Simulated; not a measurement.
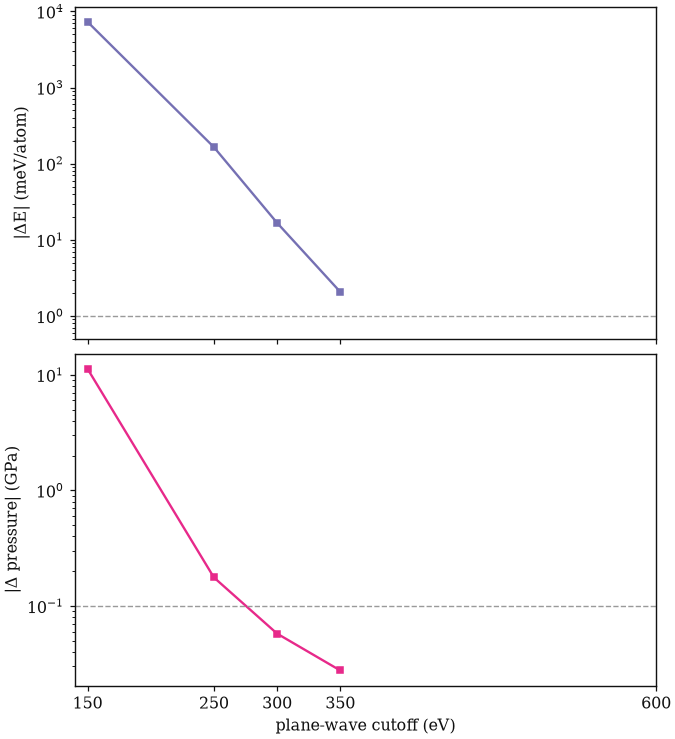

Scan of the plane-wave cutoff (density cutoff scaled with it).
- system: Zr (P6_3/mmc, 2 atoms in the cell)
- method: DFT, PBE, PAW with the program's default frozen-core files, scalar-relativistic; 13×13×7 k-mesh, Fermi–Dirac smearing of 0.08 eV
ΔE is the free energy less its value at the largest setting, 600 eV.
Dashed lines or grey bands mark the tolerance: 1 meV/atom and 0.1 GPa.
The pressure holds the program's Pulay correction for the finite basis; without it, low cutoffs would be much further off.

Question: What is enough for the free energy to 1 meV/atom?

Answer: The free energy at the last setting but one, 350 eV, is still more than 1 meV/atom from the largest setting's value, so the scan doesn't show it converged. It is off by 7300 meV/atom at 150 eV, 17 meV/atom at 300 eV and 2.1 meV/atom at 350 eV (always above it). The smaller bases give higher energies, which fall towards the limit as the basis grows.

Question: How does the pressure behave (tolerance 0.1 GPa)?

Answer: The pressure is within 0.1 GPa of the largest setting's value from 300 eV on. It is off by 11 GPa at 150 eV and 0.18 GPa at 250 eV (always above it).

Timing: 5 timed runs behind this (inputs of 2 atoms) took 4.1 to 11 s of wall time each (median 4.9 s), on one thread (processor not recorded). The program was a development build.
